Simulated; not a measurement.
# BeBH3 (singlet): correlated methods under varied settings at distance B1–Be2 = 1.475 Å

What do other methods and options give for BeBH3 (singlet) at this geometry, and how long do they take?

Program: an electronic-structure code, Gaussian basis. Level of theory: the settings change from run to run. These are calculated values, not measurements.

18 further runs of the same task are left out: 4 for a mislabelled method, 10 that didn't finish, 4 set aside as unsound or not needed.

## Step 1: The system

The geometry derives from a PBE0/def2-TZVP stationary point (not a proven minimum). One bond is set to the value named and the two fragments are kept rigid.

5 atoms, charge 0, spin multiplicity 1.

Atoms are counted from 1 here; the program's logs count them from 0.

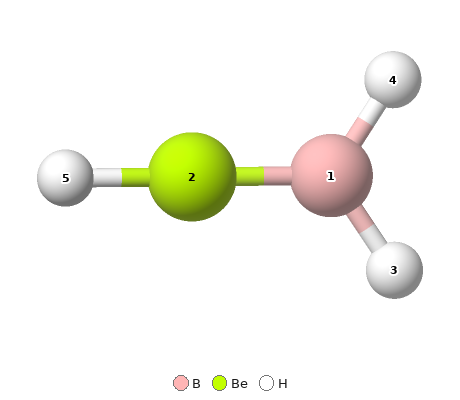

The structure; boron pink, beryllium green, hydrogen white; atoms are numbered from 1 in the order of the file.

## Step 2: BCCD(T) on UHF/cc-pVDZ

in.yaml reads:

```yaml
crystal:
  periodic: [false, false, false]
  atoms:
    - {symbol: B, position_ang: [0.000000, 0.000000, 0.647671]}
    - {symbol: Be, position_ang: [0.000000, 0.000000, -0.827329]}
    - {symbol: H, position_ang: [0.000000, 1.003181, 1.309527]}
    - {symbol: H, position_ang: [0.000000, -1.003180, 1.309527]}
    - {symbol: H, position_ang: [0.000000, 0.000000, -2.168558]}
basis:
  gaussian: {orbitals: cc-pVDZ}
magnetization: {spin_polarized: true, initial_magnetization: 0}
hamiltonian: {pseudopotentials: {relativity: scalar}}
correlation: {method: bccd_t, electrons: outside_noble_gas}
```

Run with:

```
$ dft run in.yaml --threads 1 --pin off --events-out ev --progress --plain --max-ram 2393MiB
```

Output, cut to the lines that bear on the results:

```text
Functional definition: HF
  name "HF"
  cite "Fock, Z. Phys. 61, 126 (1930) doi:10.1007/BF01340294"
  parent pbe
[...]
389 factors; integrals over basis functions are off by at most 1.1e-3 eV
[...]
mean field -1114.03814343 eV, -40.9401466490 hartree, gradient 3.8e-6 eV, S^2 0.000000; 4 other end points of the search recorded, 0 dependent functions left out
determinant -1114.03814343 eV, -40.9401466490 hartree, with singles and doubles -1118.37694538 eV, -41.0995946795 hartree
determinant -1111.60219423 eV, -40.8506271671 hartree, with singles and doubles -1116.01862973 eV, -41.0129281781 hartree
2 core orbitals not correlated: weight in the atoms' cores, before any rotation towards them, 1.000 or more for the frozen orbitals, at most 0.000 for the correlated occupied ones
reference -1114.03814343 eV, -40.9401466490 hartree; 4, 4 occupied and 37, 37 virtual orbitals, 389 factors
second order -3.36762275 eV of doubles, -0.00000000 eV of singles
cycle   1  -4.30233925 eV  change   -1.4e-1 eV  update   1.6e-2
[...]
cycle   8  -4.30643573 eV  change   -7.7e-6 eV  update   8.7e-6
perturbative correction -0.07920059 eV, -0.0029105680 hartree
Total energy: -1118.42377976 eV, -41.1013158112 hartree
Relativity: scalar
```

Wall time 1.4 s (1 thread of Arm Neoverse V1, shared host).

From the report: ⟨S²⟩ of the determinant 0.000 (pure singlet: 0.00); correlation -4.3856 eV; largest double amplitude 0.04.

## Step 3: CCSD on UHF/def2-SVP

in.yaml: that of step 2 with these lines changed.

```diff
@@ -9,5 +9,5 @@
 basis:
-  gaussian: {orbitals: cc-pVDZ}
+  gaussian: {orbitals: def2-SVP}
 magnetization: {spin_polarized: true, initial_magnetization: 0}
-hamiltonian: {pseudopotentials: {relativity: scalar}}
-correlation: {method: bccd_t, electrons: outside_noble_gas}
+correlation: {method: ccsd, electrons: valence, diis_vectors: 4}
+accuracy: high
```

Launched as before.

Output, cut to the lines that bear on the results:

```text
Functional definition: HF
  name "HF"
  cite "Fock, Z. Phys. 61, 126 (1930) doi:10.1007/BF01340294"
  parent pbe
[...]
849 factors; integrals over basis functions are off by at most 2.9e-9 eV
[...]
mean field -1112.77406328 eV, -40.8936925601 hartree, gradient 7.7e-8 eV, S^2 0.000000; 5 other end points of the search recorded, 0 dependent functions left out
determinant -1112.77406328 eV, -40.8936925601 hartree, with singles and doubles -1116.91775392 eV, -41.0459703826 hartree
determinant -1110.34927620 eV, -40.8045832785 hartree, with singles and doubles -1114.52778904 eV, -40.9581407933 hartree
1 core orbitals not correlated: weight in the atoms' cores, before any rotation towards them, 1.000 or more for the frozen orbitals, at most 0.000 for the correlated occupied ones
reference -1112.77406328 eV, -40.8936925601 hartree; 5, 5 occupied and 32, 32 virtual orbitals, 849 factors
second order -3.26465681 eV of doubles, -0.00000000 eV of singles
cycle   1  -4.14371428 eV  change   -2.4e-5 eV  update   3.7e-4
[...]
cycle  19  -4.14378343 eV  change   7.5e-10 eV  update  5.1e-10
Total energy: -1116.91784671 eV, -41.0459737924 hartree
```

Wall time 1.8 s (1 thread of Arm Neoverse V1, shared host).

From the report: ⟨S²⟩ of the determinant 0.000 (pure singlet: 0.00); correlation -4.1438 eV; T1 0.007; largest double amplitude 0.04.

## Step 4: CASCI(4,7)/6-31G

in.yaml: that of step 3 with these lines changed.

```diff
@@ -9,5 +9,3 @@
 basis:
-  gaussian: {orbitals: def2-SVP}
-magnetization: {spin_polarized: true, initial_magnetization: 0}
-correlation: {method: ccsd, electrons: valence, diis_vectors: 4}
-accuracy: high
+  gaussian: {orbitals: 6-31G}
+correlation: {active_space: {window: {electrons: 4, orbitals: 7}, fixed_orbitals: true, states: [{multiplicity: 1, weights: [1, 1, 1, 1]}, {multiplicity: 3, weights: [1]}]}}
```

Same command.

Output:

```text
Functional definition: HF
  name "HF"
  cite "Fock, Z. Phys. 61, 126 (1930) doi:10.1007/BF01340294"
  parent pbe
  exchange = exact_x
  correlation = 0
551 factors; integrals over basis functions are off by at most 1.5e-7 eV
mean field evaluation 1: about -1112.8179 eV, gradient 1.1e1 eV
mean field evaluation 2: about -1112.8132 eV, gradient 1.1e1 eV
mean field evaluation 4: about -1113.3851 eV, gradient 3.0e-1 eV
mean field evaluation 8: about -1113.3855 eV, gradient 5.4e-7 eV
mean field -1113.38552514 eV, -40.9161633691 hartree, gradient 1.6e-6 eV, S^2 0.000000; 0 other end points of the search recorded, 0 dependent functions left out
reference -1113.38552514 eV, -40.9161633691 hartree; 6, 6 occupied and 18, 18 virtual orbitals, 551 factors
state -1113.57648227 eV, -40.9231809143 hartree
state -1109.96248837 eV, -40.7903690879 hartree
state -1107.28102980 eV, -40.6918273032 hartree
state -1106.60654016 eV, -40.6670402659 hartree
state -1111.12953793 eV, -40.8332573682 hartree
Total energy: -1109.71121571 eV, -40.7811349879 hartree
```

It took 0.18 s on 1 thread of Arm Neoverse V1, shared host.

From the report: 133 determinants; active occupations (of the averaged states) 1.75, 1.42, 0.58, 0.20, 0.03, 0.02, 0.00.

## Step 5: NEVPT2(8,6)/cc-pVDZ

in.yaml: that of step 4 with these lines changed.

```diff
@@ -9,3 +9,6 @@
 basis:
-  gaussian: {orbitals: 6-31G}
-correlation: {active_space: {window: {electrons: 4, orbitals: 7}, fixed_orbitals: true, states: [{multiplicity: 1, weights: [1, 1, 1, 1]}, {multiplicity: 3, weights: [1]}]}}
+  gaussian: {orbitals: cc-pVDZ}
+hamiltonian: {pseudopotentials: {relativity: none}}
+correlation: {method: sc_nevpt2, electrons: valence, active_space: {window: {electrons: 8, orbitals: 6}, states: [{multiplicity: 1, weights: [1, 1, 0.5]}]}}
+accuracy: high
+output: {forces: true}
```

The command is unchanged.

Output, cut to the lines that bear on the results:

```text
Functional definition: HF
  name "HF"
  cite "Fock, Z. Phys. 61, 126 (1930) doi:10.1007/BF01340294"
  parent pbe
[...]
922 factors; integrals over basis functions are off by at most 2.9e-9 eV
[...]
mean field -1113.79379579 eV, -40.9311670386 hartree, gradient 4.2e-8 eV, S^2 0.000000; 0 other end points of the search recorded, 0 dependent functions left out
reference -1113.79379579 eV, -40.9311670386 hartree; 6, 6 occupied and 37, 37 virtual orbitals, 922 factors
state -1114.31147145 eV, -40.9501912685 hartree
state -1110.80920241 eV, -40.8214852550 hartree
state -1109.02089825 eV, -40.7557662895 hartree
state -1114.31147145 eV, -40.9501912685 hartree; corrected -1116.99922676 eV, -41.0489644540 hartree
state -1110.80920241 eV, -40.8214852550 hartree; corrected -1113.67097468 eV, -40.9266534460 hartree
state -1109.02089825 eV, -40.7557662895 hartree; corrected -1112.05263873 eV, -40.8671806968 hartree
[...]
WARN: the results are in doubt because the forces break the atoms' symmetry
Total energy: -1114.67860832 eV, -40.9636832994 hartree
Atom 0 at     0.000000     0.000000     0.647671 Å, force     0.000000     0.305990     9.164757 eV/Å
Atom 1 at     0.000000     0.000000    -0.827329 Å, force    -0.000000    -0.011262    -9.928863 eV/Å
Atom 2 at     0.000000     1.003181     1.309527 Å, force     0.000000     0.564537     0.321686 eV/Å
Atom 3 at     0.000000    -1.003180     1.309527 Å, force    -0.000000    -0.854372     0.482613 eV/Å
Atom 4 at     0.000000     0.000000    -2.168558 Å, force     0.000000    -0.004893    -0.040192 eV/Å
Dipole moment:    -0.000000    -0.002003     0.235623 e Å
In doubt: the forces break the atoms' symmetry
```

Wall time 2.3 s (1 thread of Arm Neoverse V1, shared host).

From the report: 125 determinants; active occupations (of the averaged states) 2.00, 1.99, 1.79, 1.59, 0.61, 0.02. The program marks this result as in doubt; its last lines say why.

## Step 6: CCSD(T) on UHF/def2-mTZVP

in.yaml reads:

```yaml
crystal:
  periodic: [false, false, false]
  atoms:
    - {symbol: B, position_ang: [0.000000, 0.000000, 0.647671]}
    - {symbol: Be, position_ang: [0.000000, 0.000000, -0.827329]}
    - {symbol: H, position_ang: [0.000000, 1.003181, 1.309527]}
    - {symbol: H, position_ang: [0.000000, -1.003180, 1.309527]}
    - {symbol: H, position_ang: [0.000000, 0.000000, -2.168558]}
basis:
  gaussian: {orbitals: def2-mTZVP}
magnetization: {spin_polarized: true, initial_magnetization: 0}
correlation: {method: ccsd_t, electrons: valence}
```

Launched as before.

Output, cut to the lines that bear on the results:

```text
Functional definition: HF
  name "HF"
  cite "Fock, Z. Phys. 61, 126 (1930) doi:10.1007/BF01340294"
  parent pbe
[...]
430 factors; integrals over basis functions are off by at most 9.2e-4 eV
[...]
mean field -1113.90852241 eV, -40.9353831642 hartree, gradient 6.0e-7 eV, S^2 0.000000; 5 other end points of the search recorded, 0 dependent functions left out
determinant -1113.90852241 eV, -40.9353831642 hartree, with singles and doubles -1117.77720525 eV, -41.0775546362 hartree
determinant -1111.39502738 eV, -40.8430139257 hartree, with singles and doubles -1115.37521443 eV, -40.9892831020 hartree
1 core orbitals not correlated: weight in the atoms' cores, before any rotation towards them, 1.000 or more for the frozen orbitals, at most 0.000 for the correlated occupied ones
reference -1113.90852241 eV, -40.9353831642 hartree; 5, 5 occupied and 33, 33 virtual orbitals, 430 factors
second order -3.07694033 eV of doubles, -0.00000000 eV of singles
cycle   1  -3.84834727 eV  change   -1.0e-1 eV  update   1.8e-2
[...]
cycle   8  -3.86222135 eV  change   -8.8e-6 eV  update   6.7e-6
perturbative correction -0.07271262 eV, -0.0026721397 hartree
Total energy: -1117.84345639 eV, -41.0799893206 hartree
```

Run time: 1.1 s. Hardware: 1 thread of Arm Neoverse V1, shared host.

From the report: ⟨S²⟩ of the determinant 0.000 (pure singlet: 0.00); correlation -3.9349 eV; T1 0.010; largest double amplitude 0.04.

## Step 7: BCCD on UHF/def2-SVP

in.yaml: that of step 6 with these lines changed.

```diff
@@ -9,4 +9,5 @@
 basis:
-  gaussian: {orbitals: def2-mTZVP}
+  gaussian: {orbitals: def2-SVP}
 magnetization: {spin_polarized: true, initial_magnetization: 0}
-correlation: {method: ccsd_t, electrons: valence}
+correlation: {method: bccd, electrons: valence}
+scf: {omitted_lower_state_checks: [cluster_reference]}
```

Same command.

Output, cut to the lines that bear on the results:

```text
Functional definition: HF
  name "HF"
  cite "Fock, Z. Phys. 61, 126 (1930) doi:10.1007/BF01340294"
  parent pbe
[...]
427 factors; integrals over basis functions are off by at most 1.3e-3 eV
[...]
mean field -1112.77404512 eV, -40.8936918929 hartree, gradient 4.3e-6 eV, S^2 0.000000; 3 other end points of the search recorded, 0 dependent functions left out
1 core orbitals not correlated: weight in the atoms' cores, before any rotation towards them, 1.000 or more for the frozen orbitals, at most 0.000 for the correlated occupied ones
reference -1112.77404512 eV, -40.8936918929 hartree; 5, 5 occupied and 32, 32 virtual orbitals, 427 factors
second order -3.26463901 eV of doubles, -0.00000000 eV of singles
cycle   1  -3.89886776 eV  change   -6.3e-1 eV  update   5.7e-2
[...]
cycle  10  -4.14258226 eV  change   -5.9e-7 eV  update   4.7e-6
Total energy: -1116.91662739 eV, -41.0459289832 hartree
Checks for a lower state left out: cluster_reference
```

It took 0.75 s on 1 thread of Arm Neoverse V1, shared host.

From the report: ⟨S²⟩ of the determinant 0.000 (pure singlet: 0.00); correlation -4.1426 eV; largest double amplitude 0.04.

## Step 8: CISD/cc-pVDZ

in.yaml: that of step 7 with these lines changed.

```diff
@@ -9,5 +9,6 @@
 basis:
-  gaussian: {orbitals: def2-SVP}
-magnetization: {spin_polarized: true, initial_magnetization: 0}
-correlation: {method: bccd, electrons: valence}
-scf: {omitted_lower_state_checks: [cluster_reference]}
+  gaussian: {orbitals: cc-pVDZ, fitting: {mean_field: def2-universal-jkfit}}
+correlation: {active_space: {ras: {orbitals: [4, 0, 37], electrons: 8, max_holes: 2, max_particles: 2}, fixed_orbitals: true}}
+accuracy: high
+scf: {lower_state_search: full}
+output: {forces: true}
```

Same command.

Output, cut to the lines that bear on the results:

```text
Functional definition: HF
  name "HF"
  cite "Fock, Z. Phys. 61, 126 (1930) doi:10.1007/BF01340294"
  parent pbe
[...]
180 factors; integrals over basis functions are off by at most 3.5e-1 eV
[...]
mean field -1113.79417085 eV, -40.9311808220 hartree, gradient 7.5e-9 eV, S^2 0.000000; 0 other end points of the search recorded, 0 dependent functions left out
reference -1113.79417085 eV, -40.9311808220 hartree; 6, 6 occupied and 37, 37 virtual orbitals, 180 factors
state -1117.86067304 eV, -41.0806220212 hartree
[...]
Total energy: -1117.86067304 eV, -41.0806220212 hartree
Atom 0 at     0.000000     0.000000     0.647671 Å, force    -0.000000    -0.000000    10.617306 eV/Å
Atom 1 at     0.000000     0.000000    -0.827329 Å, force     0.000000     0.000000   -11.316883 eV/Å
Atom 2 at     0.000000     1.003181     1.309527 Å, force     0.000000     0.141469     0.366019 eV/Å
Atom 3 at     0.000000    -1.003180     1.309527 Å, force    -0.000000    -0.141469     0.366019 eV/Å
Atom 4 at     0.000000     0.000000    -2.168558 Å, force     0.000000    -0.000000    -0.032461 eV/Å
Dipole moment:     0.000000    -0.000000     0.135874 e Å
```

It took 1.1 s on 1 thread of Arm Neoverse V1, shared host.

From the report: 8,895 determinants.

## Step 9: MRCISD+Q(relaxed)(6,4)/6-31G

in.yaml reads:

```yaml
crystal:
  periodic: [false, false, false]
  atoms:
    - {symbol: B, position_ang: [0.000000, 0.000000, 0.647671]}
    - {symbol: Be, position_ang: [0.000000, 0.000000, -0.827329]}
    - {symbol: H, position_ang: [0.000000, 1.003181, 1.309527]}
    - {symbol: H, position_ang: [0.000000, -1.003180, 1.309527]}
    - {symbol: H, position_ang: [0.000000, 0.000000, -2.168558]}
basis:
  gaussian: {orbitals: 6-31G}
correlation: {method: fic_mrcisd_q_relaxed, electrons: outside_noble_gas, active_space: {window: {electrons: 6, orbitals: 4}}}
scf: {lower_state_search: off}
```

The command is unchanged.

Output, cut to the lines that bear on the results:

```text
Functional definition: HF
  name "HF"
  cite "Fock, Z. Phys. 61, 126 (1930) doi:10.1007/BF01340294"
  parent pbe
[...]
347 factors; integrals over basis functions are off by at most 2.4e-4 eV
[...]
mean field -1113.38550928 eV, -40.9161627861 hartree, gradient 1.6e-6 eV, S^2 0.000000; 0 other end points of the search recorded, 0 dependent functions left out
reference -1113.38550928 eV, -40.9161627861 hartree; 6, 6 occupied and 18, 18 virtual orbitals, 347 factors
state -1113.64332031 eV, -40.9256371668 hartree
contracted CI cycle   1: correlation 0.00000000 eV, 0.0000000000 hartree, residual 1.10e1 eV
contracted CI cycle   2: correlation -2.25194068 eV, -0.0827572937 hartree, residual 1.89e0 eV
contracted CI cycle   3: correlation -2.32843745 eV, -0.0855684980 hartree, residual 7.36e-1 eV
contracted CI cycle   4: correlation -2.33904101 eV, -0.0859581716 hartree, residual 2.91e-1 eV
contracted CI cycle   5: correlation -2.34077692 eV, -0.0860219652 hartree, residual 1.04e-1 eV
contracted CI cycle   6: correlation -2.34102746 eV, -0.0860311723 hartree, residual 3.48e-2 eV
contracted CI cycle   7: correlation -2.34105746 eV, -0.0860322747 hartree, residual 1.18e-2 eV
contracted CI cycle   8: correlation -2.34106077 eV, -0.0860323964 hartree, residual 4.19e-3 eV
contracted CI cycle   9: correlation -2.34106124 eV, -0.0860324137 hartree, residual 1.84e-3 eV
contracted CI cycle  10: correlation -2.34106134 eV, -0.0860324174 hartree, residual 8.03e-4 eV
state -1113.64332031 eV, -40.9256371668 hartree; corrected -1116.10993084 eV, -41.0162834319 hartree
Total energy: -1116.10993084 eV, -41.0162834319 hartree
Checks for a lower state left out: stability, starts, cluster_reference, orbital_swaps, neighbouring_geometries, increment
```

Run time: 0.51 s. Hardware: 1 thread of Arm Neoverse V1, shared host.

From the report: 10 determinants; active occupations 2.00, 2.00, 1.97, 0.03.

## Step 10: BCCD on UHF/cc-pVDZ

in.yaml: that of step 9 with these lines changed.

```diff
@@ -9,4 +9,5 @@
 basis:
-  gaussian: {orbitals: 6-31G}
-correlation: {method: fic_mrcisd_q_relaxed, electrons: outside_noble_gas, active_space: {window: {electrons: 6, orbitals: 4}}}
-scf: {lower_state_search: off}
+  gaussian: {orbitals: cc-pVDZ}
+magnetization: {spin_polarized: true, initial_magnetization: 0}
+correlation: {method: bccd, electrons: outside_noble_gas}
+output: {forces: true}
```

Same command.

Output, cut to the lines that bear on the results:

```text
Functional definition: HF
  name "HF"
  cite "Fock, Z. Phys. 61, 126 (1930) doi:10.1007/BF01340294"
  parent pbe
[...]
389 factors; integrals over basis functions are off by at most 1.1e-3 eV
[...]
mean field -1113.79378460 eV, -40.9311666274 hartree, gradient 3.8e-6 eV, S^2 0.000000; 4 other end points of the search recorded, 0 dependent functions left out
determinant -1113.79378460 eV, -40.9311666274 hartree, with singles and doubles -1118.13256367 eV, -41.0906138175 hartree
determinant -1111.35910994 eV, -40.8416939840 hartree, with singles and doubles -1115.77574196 eV, -41.0040022171 hartree
2 core orbitals not correlated: weight in the atoms' cores, before any rotation towards them, 1.000 or more for the frozen orbitals, at most 0.000 for the correlated occupied ones
reference -1113.79378460 eV, -40.9311666274 hartree; 4, 4 occupied and 37, 37 virtual orbitals, 389 factors
second order -3.36752987 eV of doubles, -0.00000000 eV of singles
cycle   1  -4.30231445 eV  change   -1.4e-1 eV  update   1.6e-2
[...]
cycle  15  -4.30641200 eV  change    1.1e-8 eV  update   1.5e-8
[...]
the multipliers restart with 30 DIIS vectors
Total energy: -1118.10019660 eV, -41.0894243495 hartree
Atom 0 at     0.000000     0.000000     0.647671 Å, force     0.000000     0.000000    10.491760 eV/Å
Atom 1 at     0.000000     0.000000    -0.827329 Å, force    -0.000000     0.000000   -11.230470 eV/Å
Atom 2 at     0.000000     1.003181     1.309527 Å, force    -0.000000     0.190258     0.398206 eV/Å
Atom 3 at     0.000000    -1.003180     1.309527 Å, force     0.000000    -0.190258     0.398206 eV/Å
Atom 4 at     0.000000     0.000000    -2.168558 Å, force     0.000000    -0.000000    -0.057701 eV/Å
Dipole moment:     0.000000     0.000000     0.135736 e Å
```

Run time: 18 s. Hardware: 1 thread of Arm Neoverse V1, shared host.

From the report: ⟨S²⟩ of the determinant 0.000 (pure singlet: 0.00); correlation -4.3064 eV; largest double amplitude 0.04.

## Step 11: The runs in one table

Where basis and cores are those of an earlier RCCSDT(Q)/cc-pVDZ run (-1118.2011 eV), and the state is the same kind, the miss against it is given. † marks a result that the program doubts.

```csv
level,correlated,functions,energy (eV),from RCCSDT(Q) (meV),time
BCCD(T) on UHF/cc-pVDZ (relativity set),outside noble gas,43,-1118.4238,,1.4 s
CCSD on UHF/def2-SVP,valence,38,-1116.9178,,1.8 s
"CASCI(4,7)/6-31G (mean of several states)",,24,-1109.7112,,0.18 s
"NEVPT2(8,6)/cc-pVDZ (mean of several states) †",valence,43,-1114.6786,,2.3 s
CCSD(T) on UHF/def2-mTZVP,valence,39,-1117.8435,,1.1 s
BCCD on UHF/def2-SVP,valence,38,-1116.9166,,0.75 s
CISD/cc-pVDZ,outside noble gas,43,-1117.8607,340.4,1.1 s
"MRCISD+Q(relaxed)(6,4)/6-31G",outside noble gas,24,-1116.1099,,0.51 s
BCCD on UHF/cc-pVDZ,outside noble gas,43,-1118.1002,100.9,18 s
```

## Step 12: Summary of results

| quantity | value |
| --- | --- |
| runs | 9 |
| quickest | CASCI(4,7)/6-31G (mean of several states), 0.18 s |
| slowest | BCCD on UHF/cc-pVDZ, 18 s |

In words: Total energies in different bases, with other cores or another treatment of relativity can't be set against each other. BCCD on UHF/cc-pVDZ took 97 times as long as CASCI(4,7)/6-31G (mean of several states); the jobs differ in more than the method. Among the correlated runs with a miss given, it spans +101 to +340 meV.
